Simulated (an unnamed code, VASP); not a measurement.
# Cross-check of RbCl between VASP and the unnamed code

Aim: how closely do two programs agree when they are given the same cell, functional and k mesh?

Method: plane waves, with VASP 6.6.1 beside it; band structure at PBE0 and band structure at HSE06, spin-orbit coupling, in the unnamed code.

### Step 1. Set-up

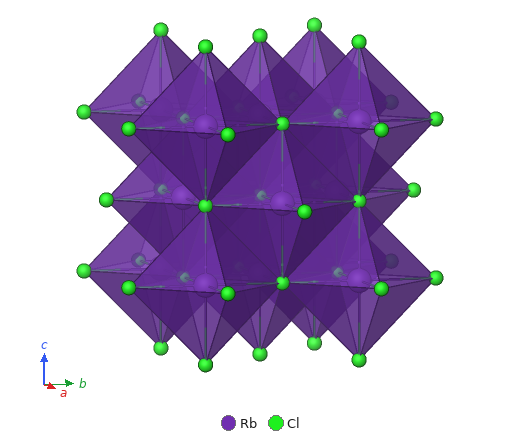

The starting structure, seen slightly off an axis (rubidium purple, chlorine green). This picture shows the conventional cell, with its axes. Some periodic images of atoms are drawn too.

### Step 2. The unnamed code: band structure, PBE0

The unnamed code runs on its default PAW (the set named soft_2) files.

Levels along a path test the potential and the projectors away from the mesh points.

input.yaml

```yaml
crystal:
  lattice:
    - [0.0, 3.2895, 3.2895]
    - [3.2895, 0.0, 3.2895]
    - [3.2895, 3.2895, 0.0]
  atoms:
    - { symbol: Rb, position: [0.0, 0.0, 0.0] }
    - { symbol: Cl, position: [0.5, 0.5, 0.5] }
hamiltonian:
  xc: pbe0
  pseudopotentials: { kind: paw }
kpoints:
  mp_grid: { grid: [4, 4, 4] }
  band_path:
    path:
      - [0.0, 0.0, 0.0]
      - [0.5, 0.0, 0.5]
      - [0.5, 0.22222, 0.72222]
      - [0.40278, 0.34722, 0.75]
      - [0.125, 0.125, 0.25]
      - [0.27778, 0.27778, 0.27778]
      - [0.55556, 0.38889, 0.55556]
      - [0.58333, 0.25, 0.66667]
      - [0.5, 0.30556, 0.69444]
      - [0.48611, 0.48611, 0.52778]
      - [0.625, 0.25, 0.625]
      - [0.5, 0.0, 0.5]
    npoints: 1
scf:
  occupations: { method: gaussian, width: 0.03 }
  n_extra_bands: 7
output:
  forces: true
  stress: true
  eigenvalues: true
  write_density: true
  write_potential: true
  elf: true
  volumetric_format: npy
```

Command:

```sh
> dft run input.yaml --threads 4 --pin off --max-ram 9216MiB --backend cpu --events-out ev --progress --plain --runs-dir out
```

Numbers of over 12 decimals in the logs are rounded to 6 here.

Log:

```text
Warning: output.stress: scf.convergence.dr2_threshold = 1e-7 eV (the SCF's general default) is looser than the 2e-10 eV advised for a printed stress (1e-10 eV for each atom of the cell: 2). What an SCF threshold leaves in a stress goes as its square root, and in the free energy as the threshold itself, and one threshold admits the most on a small cell: [figures from the program's tests cut] Set scf.convergence.dr2_threshold to 2e-10 eV or tighter. The threshold is an SCF's pass mark: one that does not reach it within its budget of iterations ends unconverged, or closes short of it on a stop that the run arms, and scf.convergence.dr2_threshold's page says what that costs each kind of run
Warning: output.stress: scf.exx.energy_threshold = 1e-6 eV is looser than the 2e-8 eV advised for a stress under a hybrid functional (1e-8 eV for each atom of the cell: 2). Every SCF of the exchange loop can meet its threshold on dr2 while the loop round them stops early: no threshold on dr2 bounds what that leaves in the stress. Set scf.exx.energy_threshold to 2e-8 eV or tighter. The threshold is the loop's pass mark: a loop that does not reach it within its budget of cycles ends unconverged, and scf.exx.energy_threshold's page has the law
scf.n_extra_bands = 7 over 8 filled bands (N_el = 16.0): the run solves 15 bands
Engine: dft, aarch64-unknown-linux-gnu
Pseudopotentials: kind: paw
Pseudopotential: Rb, paw, valence charge 9, recommended cutoff 420 eV (normal), Rb.paw
Pseudopotential: Cl, paw, valence charge 7, recommended cutoff 420 eV (normal), Cl.paw
Functional definition: PBE0
  parameter a = 0.25
  parameter kappa = 0.804
  parameter beta = 0.066725
  exchange = (1 - a)*pbe_x(kappa = kappa, mu = beta*pi^2/3) + a*exact_x
  correlation = pbe_c(beta = beta)
Crystal: 2 atoms, lattice volume = 71.190 Å³
Basis set: ecut = 420 eV, 1411 PW (Γ), exchange–correlation on 64×64×64 points (8 copies of the dense FFT grid, shifted against one another)
Bands: 15, of which v1, the nominal top of the filled ones, is band 8 counted from 1 (7 counted from 0)
Symmetry: 48 space group operations
Space group: Fm-3m (ITA 225), of the structure as read, at distance tolerance 4.1e-5 Å
k-points: 8 of 64
Non-local potential: Rb, projectors of the file, l = 0: 3, l = 1: 2, l = 2: 2
Non-local potential: Cl, projectors of the file, l = 0: 2, l = 1: 2, l = 2: 2
PAW form: soft (Blöchl's): semilocal exchange-correlation on the pseudo side does not see the compensation charge
PAW frozen core: Rb, regenerated for the run's functional, and the local potential with it (the file was generated under x = pbe(κ = 0.804, μ = 0.219515), c = pbe(β = 0.066725))
PAW frozen core: Cl, regenerated for the run's functional, and the local potential with it (the file was generated under x = pbe(κ = 0.804, μ = 0.219515), c = pbe(β = 0.066725))
PAW one-centre angular grid: Rb, 110 points (default); XC on 64 Gauss nodes
PAW one-centre angular grid: Cl, 110 points (default); XC on 64 Gauss nodes
Initial density: superposition of atomic densities (neutral atoms: chi_scale 0, normalization atom), corrected by the library's trained network
Initial wavefunctions: pseudopotential atomic-orbital guess
Functional: x = pbe(κ = 0.804, μ = 0.219515), c = pbe(β = 0.066725), warm-up for x = 0.75 pbe(κ = 0.804, μ = 0.219515) + 0.25 exact, c = pbe(β = 0.066725)
SCF iter   1: F=—  HF=-4350.753876 eV  |F-HF|=—  |Δ(HF+E_count)|=         —  Δρ=9.73e-4  dr2=7.46e-4  ethr=1.77e-3  ⟨swp⟩=2.0  Hψ=907  notcnv=0
preconditioner: auto → none  [insulator: Δε(μ)=4.994 eV  Ē_g=14.927 eV  σ=0.030 eV  W_gap=1.00  n_scr=14 (ndim 8)  ℏωp=16.5 eV  f_vac=0.104  D(μ)=0.00/eV (n_scr^D=0)]
iter 2 solved again at ethr=1.94e-7 eV; its pass at ethr=4.67e-6 eV (dr2=3.10e-5 eV) is discarded
SCF iter   2: F=-4350.753632 eV  HF=-4350.753639 eV  |F-HF|=7.26e-6  |Δ(HF+E_count)|=   2.37e-4  Δρ=2.26e-4  dr2=2.90e-5  ethr=1.94e-7  ⟨swp⟩=2.5  Hψ=457  notcnv=0  defer=1
SCF 1 stopped early in 2 iterations: F = -4350.753632 eV  dr2 = 2.90e-5
  greatest PAW one-centre occupation: 0.973 electrons in one spin orbital (limit 2), on the Rb atom at site 0 (counted from 0), in its partial waves of l = 0
Initial density: handed on by an earlier stage of this run
Initial wavefunctions: those handed on with the density
Functional: x = 0.75 pbe(κ = 0.804, μ = 0.219515) + 0.25 exact, c = pbe(β = 0.066725)
Frozen-core exchange: fock
SCF iter   1: F=—  HF=-4354.073763 eV  |F-HF|=—  |Δ(HF+E_count)|=         —  Δρ=2.25e-3  dr2=3.01e-3  ethr=1.81e-6  ⟨swp⟩=8.6  Hψ=622  notcnv=0
preconditioner: auto → none  [insulator: Δε(μ)=7.044 eV  Ē_g=17.577 eV  σ=0.030 eV  W_gap=1.00  n_scr=14 (ndim 8)  ℏωp=16.5 eV  f_vac=0.104  D(μ)=0.00/eV (n_scr^D=0)]
SCF iter   2: F=—  HF=-4354.072886 eV  |F-HF|=—  |Δ(HF+E_count)|=   8.77e-4  Δρ=1.05e-3  dr2=7.08e-4  ethr=1.81e-6  ⟨swp⟩=3.0  Hψ=242  notcnv=0
SCF iter   3: F=—  HF=-4354.074930 eV  |F-HF|=—  |Δ(HF+E_count)|=   2.04e-3  Δρ=3.65e-4  dr2=1.51e-4  ethr=1.81e-6  ⟨swp⟩=3.2  Hψ=277  notcnv=0  defer=1
SCF iter   4: F=—  HF=-4354.074892 eV  |F-HF|=—  |Δ(HF+E_count)|=   3.78e-5  Δρ=4.47e-5  dr2=4.70e-6  ethr=8.49e-7  ⟨swp⟩=3.0  Hψ=210  notcnv=0
SCF iter   5: F=-4354.074919 eV  HF=-4354.074920 eV  |F-HF|=7.51e-7  |Δ(HF+E_count)|=   2.75e-5  Δρ=3.16e-5  dr2=1.60e-6  ethr=4.28e-9  ⟨swp⟩=4.0  Hψ=358  notcnv=0
SCF 2 stopped early in 5 iterations: F = -4354.074919 eV  dr2 = 1.60e-6
hybrid outer 1: dexx = +2.370e-3 eV, tail = 5.88e-6 eV
Frozen-core exchange: fock
SCF iter   1: F=—  HF=-4354.074926 eV  |F-HF|=—  |Δ(HF+E_count)|=         —  Δρ=1.69e-5  dr2=1.63e-7  ethr=1.84e-7  ⟨swp⟩=4.5  Hψ=300  notcnv=0
preconditioner: auto → none  [insulator: Δε(μ)=7.042 eV  Ē_g=17.578 eV  σ=0.030 eV  W_gap=1.00  n_scr=14 (ndim 8)  ℏωp=16.5 eV  f_vac=0.106  D(μ)=0.00/eV (n_scr^D=0)]
SCF iter   2: F=—  HF=-4354.074926 eV  |F-HF|=—  |Δ(HF+E_count)|=   4.16e-9  Δρ=6.76e-6  dr2=1.66e-8  ethr=9.92e-10  ⟨swp⟩=3.0  Hψ=246  notcnv=0
SCF iter   3: F=-4354.074926 eV  HF=-4354.074926 eV  |F-HF|=3.39e-10  |Δ(HF+E_count)|=   2.76e-9  Δρ=1.57e-6  dr2=7.80e-9  ethr=7.51e-11  ⟨swp⟩=2.1  Hψ=200  notcnv=0
SCF 3 converged in 3 iterations: F = -4354.074926 eV  dr2 = 7.80e-9
  Residual-converged pass: ⟨swp⟩=3.0  Hψ=235  notcnv=0  max |occ|·‖R‖ = 2.2e-6 eV (tolerance 2.4e-6 eV)  dr2=7.85e-9  dr2_onsite=2.92e-11  max |Δocc| = 0.0e0
hybrid outer 2: dexx = +5.268e-8 eV, tail = 1.68e-8 eV, Δε = 2.26e-3 eV (about 1.67e-4 eV left of the loop's levels)
NSCF: frozen V_eff on 12 k-points
hybrid SCF converged: 2 outer / 8 inner (+2 warm-up), last move |dexx| = 5.27e-8 eV, tail = 1.68e-8 eV
Stability not checked: this state was not tested for a lower state beside it, because the functional holds exact exchange (a hybrid, or Hartree-Fock), whose exchange loop this test does not read (fock_operator; see scf.lower_state_search)
Free energy (F): -4354.074926 eV
Frozen-core exchange: fock
Harris-Foulkes:  -4354.074926 eV  (|F-HF|=3.39e-10)
Internal energy: -4354.074926 eV  (E = F + TS)
E sigma→0 (E₀):  -4354.074926 eV
Fermi energy:    3.146720 eV
--- Per-component energies (eV) ---
  E_band       = -136.072452
  E_kinetic    = 355.096825
  E_local      = -808.129403  (includes V_loc(G=0)·N_el)
  E_nonlocal   = 200.787592
  E_hartree    = 220.668635
  E_xc         = -184.218945
  E_vxc        = -201.078066  (∫ρ·V_xc dr)
  E_exx        = -42.020281  (= α·E_x^exact, valence–valence)
  E_paw        = -3293.262321  (= ΣΔE_a)
  E_vpaw       = -40.045563  (= ΣTr[D̂ρ^β])
  E_aug_tail   = 0.000089  (compensation charges beyond the density's cutoff)
  E_ewald      = -802.539380
  E_core_change = -0.457741  (= ΣΔE_core)
  E_smearing   = -0.000000  (= −TS)
  E_closure    = 0.000003  (closes the sum)
  Σ components = -4354.074926   (vs F -4354.074926, Δ=0.00e0)
--- Forces (eV/Å), atoms counted from 1 ---
  atom   1  Rb    -0.00000000     0.00000000     0.00000000
  atom   2  Cl     0.00000000    -0.00000000     0.00000000
  max |Σ_I F_I| component: 8.79e-30 eV/Å
--- Stress (GPa, compression-positive) ---
        0.570120      -0.000000       0.000000
        0.000000       0.570120       0.000000
       -0.000000       0.000000       0.570120
  P = ⅓ Tr σ = 0.5701 GPa (5.701 kbar)
--- Band table (eV; the first three rows and the last of 8) ---
  k-point 0: bands = [... 4 lower, -8.7579, -0.3740, -0.3740, -0.3740, 6.6674, 9.8016, 9.8016, 9.8016, ... 3 higher]
  k-point 1: bands = [... 4 lower, -8.7412, -0.8682, -0.5597, -0.5597, 7.9630, 9.5194, 10.5978, 10.5978, ... 3 higher]
  k-point 2: bands = [... 4 lower, -8.7252, -1.2789, -0.7343, -0.7343, 9.4249, 9.7700, 12.1333, 12.1333, ... 3 higher]
  k-point 7: bands = [... 4 lower, -8.7413, -0.8433, -0.6270, -0.6270, 9.4044, 9.4044, 11.2314, 11.3060, ... 3 higher]
```

The job ended after 17 s (4 threads of Arm Neoverse V1, shared host; peak memory 0.69 GiB; 61 s of CPU time).

### Step 3. VASP: band structure, PBE0

The same cell, functional, mesh and smearing now go to VASP, with its own data sets and cutoff.

Lines of VASP's logs that name or quote its potential files are left out.

INCAR

```
SYSTEM = RbCl
PREC = Accurate
ENCUT = 350
EDIFF = 1E-06
NELM = 100
ISMEAR = 0
SIGMA = 0.03
LREAL = .FALSE.
ALGO = Normal
LHFCALC = .TRUE.
AEXX = 0.25
GGA = PE
LASPH = .TRUE.
NBANDS = 14
PRECFOCK = Fast
HFRCUT = -1
LORBIT = 11
LWAVE = .FALSE.
LCHARG = .FALSE.
KPAR = 4
```

POSCAR

```
RbCl
1.0
    0.0000000000      3.2895000000      3.2895000000
    3.2895000000      0.0000000000      3.2895000000
    3.2895000000      3.2895000000      0.0000000000
Rb Cl
1 1
Direct
    0.0000000000      0.0000000000      0.0000000000
    0.5000000000      0.5000000000      0.5000000000
```

KPOINTS

```
Automatic mesh
0
Gamma
4 4 4
0 0 0
```

KPOINTS_OPT

```
Line mode
10
Line-mode
Reciprocal
  0.00000000   0.00000000   0.00000000 GAMMA
  0.50000000   0.00000000   0.50000000 X

  0.50000000   0.00000000   0.50000000 X
  0.50000000   0.25000000   0.75000000 W

  0.50000000   0.25000000   0.75000000 W
  0.37500000   0.37500000   0.75000000 K

  0.37500000   0.37500000   0.75000000 K
  0.00000000   0.00000000   0.00000000 GAMMA

  0.00000000   0.00000000   0.00000000 GAMMA
  0.50000000   0.50000000   0.50000000 L

  0.50000000   0.50000000   0.50000000 L
  0.62500000   0.25000000   0.62500000 U

  0.62500000   0.25000000   0.62500000 U
  0.50000000   0.25000000   0.75000000 W

  0.50000000   0.25000000   0.75000000 W
  0.50000000   0.50000000   0.50000000 L

  0.50000000   0.50000000   0.50000000 L
  0.37500000   0.37500000   0.75000000 K

  0.62500000   0.25000000   0.62500000 U
  0.50000000   0.00000000   0.50000000 X
```

Potentials, in the order of the species: Rb_sv and Cl (PBE family, release 64).

Command:

```sh
> mpirun -np 4 vasp_std
```

Log:

```text
[banner, memory and clock lines left out]
running    4 mpi-ranks, on    1 nodes
 distrk:  each k-point on    1 cores,    4 groups
 distr:  one band on    1 cores,    1 groups

 POSCAR found type information on POSCAR RbCl
 POSCAR found :  2 types and       2 ions
 LDA part: xc-table for (Slater+PW92), standard interpolation
 found WAVECAR, reading the header
 POSCAR, INCAR and KPOINTS ok, starting setup
 FFT: planning ... GRIDC
 FFT: planning ... GRID_SOFT
 FFT: planning ... GRID
 HFRCUT set to (new)   10.284196
 reading WAVECAR
 the WAVECAR file was read successfully
 initial charge from wavefunction
 entering main loop
       N       E                     dE             d eps       ncg     rms          rms(c)
DAV:   1    -0.824855798613E+01   -0.82486E+01   -0.43396E-01   236   0.542E+00    0.143E+00
DAV:   2    -0.825255144651E+01   -0.39935E-02   -0.13620E-02   272   0.826E-01    0.103E+00
DAV:   3    -0.824846436768E+01    0.40871E-02   -0.44906E-03   254   0.385E-01    0.664E-01
DAV:   4    -0.824795447879E+01    0.50989E-03   -0.16217E-03   254   0.228E-01    0.433E-01
DAV:   5    -0.824790427587E+01    0.50203E-04   -0.22088E-04   284   0.952E-02    0.262E-01
DAV:   6    -0.824788611549E+01    0.18160E-04   -0.40113E-05   274   0.506E-02    0.150E-01
DAV:   7    -0.824788703219E+01   -0.91670E-06   -0.15993E-05   252   0.340E-02    0.834E-02
DAV:   8    -0.824789207996E+01   -0.50478E-05   -0.62711E-06   236   0.216E-02    0.465E-02
DAV:   9    -0.824789610101E+01   -0.40210E-05   -0.27065E-06   230   0.139E-02    0.263E-02
DAV:  10    -0.824789867611E+01   -0.25751E-05   -0.13592E-06   240   0.929E-03    0.152E-02
DAV:  11    -0.824790017482E+01   -0.14987E-05   -0.64010E-07   166   0.629E-03    0.899E-03
DAV:  12    -0.824790099051E+01   -0.81569E-06   -0.38090E-07   172   0.505E-03
   1 F= -.82479010E+01 E0= -.82479010E+01  d E =-.214083E-27
 Start KPOINTS_OPT (optional k-point list driver)
k-point batch [1-8\100]
       N       E                     dE             ncg
DAV:   1    -0.731335825086E+03   -0.18050E+04      224
DAV:   2    -0.138401972765E+04   -0.65268E+03      312
DAV:   3    -0.144496843630E+04   -0.60949E+02      278
DAV:   4    -0.144687984279E+04   -0.19114E+01      324
DAV:   5    -0.144690691552E+04   -0.27073E-01      266
DAV:   6    -0.144690735285E+04   -0.43733E-03      342
DAV:   7    -0.144690735987E+04   -0.70201E-05      244
DAV:   8    -0.144690735993E+04   -0.57459E-07      160
[...]
k-point batch [97-100\100]
       N       E                     dE             ncg
DAV:   1     0.134154934709E+04   -0.20785E+04      112
DAV:   2     0.104707737784E+04   -0.29447E+03      158
DAV:   3     0.102006056935E+04   -0.27017E+02      148
DAV:   4     0.101941637324E+04   -0.64420E+00      180
DAV:   5     0.101940906361E+04   -0.73096E-02      154
DAV:   6     0.101940899675E+04   -0.66858E-04      168
DAV:   7     0.101940899596E+04   -0.79639E-06      104
```

OUTCAR, selected parts (step 3):

```text
ion  position               nearest neighbor table
   1  0.000  0.000  0.000-   2 3.29   2 3.29   2 3.29   2 3.29   2 3.29   2 3.29
   2  0.500  0.500  0.500-   1 3.29   1 3.29   1 3.29   1 3.29   1 3.29   1 3.29

  LATTYP: Found a face centered cubic cell.
 ALAT       =     6.5790000000

 Subroutine GETGRP returns: Found 48 space group operations
 (whereof 48 operations were pure point group operations)

The static configuration has the point symmetry O_h .

 Found      8 irreducible k-points:

   k-points           NKPTS =      8   k-points in BZ     NKDIM =     64   number of bands    NBANDS=     14

   dimension x,y,z NGX =    28 NGY =   28 NGZ =   28
   dimension x,y,z NGXF=    56 NGYF=   56 NGZF=   56

   ENCUT  =  350.0 eV  25.72 Ry    5.07 a.u.   7.10  7.10  7.10*2*pi/ulx,y,z

   NELECT =      16.0000    total number of electrons

 k-points in reciprocal lattice and weights: Automatic mesh
   0.00000000  0.00000000  0.00000000       0.016
   0.25000000  0.00000000  0.00000000       0.125
   0.50000000  0.00000000  0.00000000       0.062
   0.25000000  0.25000000  0.00000000       0.094
   0.50000000  0.25000000  0.00000000       0.375
  -0.25000000  0.25000000  0.00000000       0.188
   0.50000000  0.50000000  0.00000000       0.047
  -0.25000000  0.50000000  0.25000000       0.094

  exchange ACFDT corr.  =         0.00000000  see jH, gK, PRB 81, 115126

 average (electrostatic) potential at core
       1 -33.4272       2 -90.0296

 E-fermi :  -3.0337

 k-point     1 :       0.0000    0.0000    0.0000
  band No.  band energies     occupation
    ...
      4     -11.6362      2.00000
      5     -11.6361      2.00000
      6      -3.2594      2.00000
      7      -3.2594      2.00000
      8      -3.2593      2.00000
      9       3.7787      0.00000
     10       6.9195      0.00000
     11       6.9195      0.00000
     12       6.9195      0.00000
     13       7.9933      0.00000
    ...

 k-point     2 :       0.2500    0.0000    0.0000
  band No.  band energies     occupation
    ...
      4     -11.6406      2.00000
      5     -11.6199      2.00000
      6      -3.7550      2.00000
      7      -3.4464      2.00000
      8      -3.4463      2.00000
      9       5.0740      0.00000
     10       6.6362      0.00000
     11       7.7191      0.00000
     12       7.7191      0.00000
     13       8.9128      0.00000
    ...

 k-point     3 :       0.5000    0.0000    0.0000
  band No.  band energies     occupation
    ...
      4     -11.6446      2.00000
      5     -11.6042      2.00000
      6      -4.1671      2.00000
      7      -3.6220      2.00000
      8      -3.6220      2.00000
      9       6.5363      0.00000
     10       6.8814      0.00000
     11       9.2451      0.00000
     12       9.2451      0.00000
     13      10.3398      0.00000
    ...

  energy-cutoff  :      350.00
  volume of cell :       71.19
      direct lattice vectors                 reciprocal lattice vectors
     0.000000000  3.289500000  3.289500000    -0.151998784  0.151998784  0.151998784
     3.289500000  0.000000000  3.289500000     0.151998784 -0.151998784  0.151998784
     3.289500000  3.289500000  0.000000000     0.151998784  0.151998784 -0.151998784

 POSITION                                       TOTAL-FORCE (eV/Angst)
 -----------------------------------------------------------------------------------
      0.00000      0.00000      0.00000         0.000000     -0.000000     -0.000000
      3.28950      3.28950      3.28950        -0.000000      0.000000      0.000000
 -----------------------------------------------------------------------------------
    total drift:                                0.000000      0.000000      0.000000

  FREE ENERGIE OF THE ION-ELECTRON SYSTEM (eV)
  ---------------------------------------------------
  free  energy   TOTEN  =        -8.2479009905 eV

  energy  without entropy=       -8.2479009905  energy(sigma->0) =       -8.24790099

 total charge
# of ion       s       p       d       tot
------------------------------------------
    1        1.941   5.418   0.018   7.378
    2        1.581   3.582   0.000   5.164
--------------------------------------------------
tot          3.522   9.001   0.018  12.541

[... 3 further parts left out ...]
```

### Step 4. Side by side

Known differences besides the PAW data sets themselves: exact exchange at q = 0 is treated differently, which shows on coarse meshes; VASP keeps PBE cores, the unnamed code makes them for the functional; the cutoff is 420 eV in the unnamed code and 350 eV in VASP; VASP takes a coarser grid for exact exchange (PRECFOCK = Fast). Total energies have different zeros and are not compared.

Both answers:

| quantity | unnamed code | VASP | difference |
| --- | --- | --- | --- |
| gap over the path points (eV) | 7.041 | 7.038 | +0.003 |

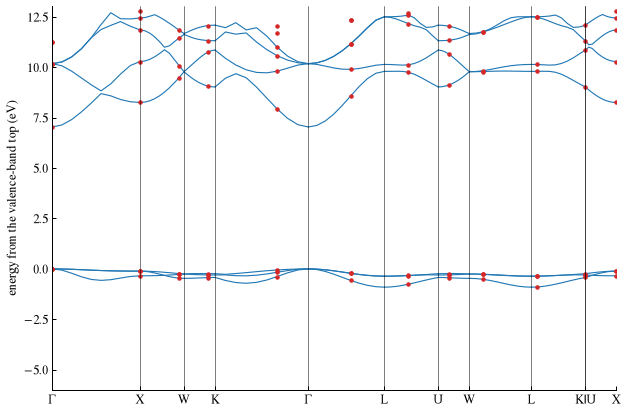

Bands from VASP (lines) and levels from the unnamed code (dots). Dots without a line are higher empty bands that the VASP plot leaves out.

Levels at points of the path, from each program's valence-band top (eV; 4 filled, then empty):

```
k (reciprocal lattice)                                   unnamed                                      VASP
     0.000 0.000 0.000     -8.38 0.00 0.00 0.00 7.04 10.18 10.18     -8.38 0.00 0.00 0.00 7.04 10.18 10.18
     0.500 0.000 0.500  -8.49 -0.34 -0.11 -0.11 8.26 10.28 11.85  -8.49 -0.34 -0.11 -0.11 8.25 10.29 11.85
     0.500 0.222 0.722  -8.37 -0.46 -0.27 -0.23 9.49 10.08 11.45  -8.37 -0.46 -0.27 -0.23 9.49 10.08 11.46
     0.403 0.347 0.750  -8.42 -0.43 -0.30 -0.23 9.07 10.76 11.32  -8.41 -0.43 -0.30 -0.24 9.06 10.76 11.33
     0.125 0.125 0.250   -8.36 -0.38 -0.17 -0.05 7.93 9.80 10.57   -8.36 -0.38 -0.17 -0.05 7.93 9.81 10.57
     0.278 0.278 0.278   -8.36 -0.57 -0.22 -0.22 8.58 9.90 11.15   -8.36 -0.57 -0.22 -0.22 8.57 9.90 11.16
     0.556 0.389 0.556  -8.38 -0.76 -0.33 -0.33 9.76 10.12 12.16  -8.38 -0.76 -0.33 -0.33 9.75 10.12 12.16
     0.583 0.250 0.667  -8.40 -0.44 -0.30 -0.23 9.12 10.66 11.33  -8.40 -0.44 -0.30 -0.23 9.12 10.66 11.34
     0.500 0.306 0.694   -8.37 -0.52 -0.27 -0.27 9.79 9.83 11.73   -8.36 -0.52 -0.27 -0.27 9.79 9.83 11.75
     0.486 0.486 0.528  -8.35 -0.90 -0.36 -0.36 9.80 10.14 12.48  -8.35 -0.90 -0.36 -0.36 9.80 10.14 12.47
```

Among the levels compared (up to four filled and three empty ones at each point), filled levels agree within 7 meV and empty ones within 20 meV.

(Continued in part 2 of 2.)

[Lines on the potential files, build, host, timing and source positions are cut from VASP's logs without a mark.]

[Logs are printed without paths, hosts, clocks, repeated set-up lines and the standing remarks that a program may print on its own settings, such as how far it seeks lower states.]

[Hosts, paths, dates, database ids (printed as entryN), source tags and the programs' standing remarks are cut or masked in the printed files.]
